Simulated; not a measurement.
# Density of states of 1T-TaS₂ bilayer

1T-TaS₂ bilayer; a = 3.320 Å in the plane. Calculated with the PBEsol functional (a plane-wave cutoff of 420 eV and 12 × 12 × 1 k-points). The curves are smoothed (Gaussian, σ = 0.13 eV). Zero is the Fermi level.

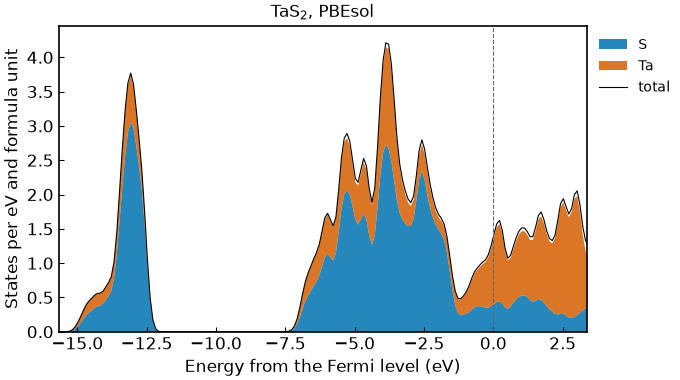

At the Fermi level the density of states is 1.3 states per eV and formula unit, mainly Ta 5d (68 %) with S 3p (27 %). From the Fermi level filled states run without a break down to −7.2 eV; the lowest 1 eV of this range is a mix of S 3p (59 %), Ta 5d (26 %) and Ta 6s (11 %). The highest peak of filled states in the plot, at about −3.9 eV, is mostly S 3p (62 %) with Ta 5d (33 %).

Spin–orbit coupling is left out; with Ta it would split and shift some states. The real material distorts into a charge-density wave below some temperature, which this small cell can't hold.

Measured cost: 14 s on 2 threads of Arm Neoverse V1, shared host (SCF, states at listed k-points, fields at the nuclei and DOS, PBEsol, TaS2, 6 atoms, k-mesh 12×12×1, cutoff 420 eV).
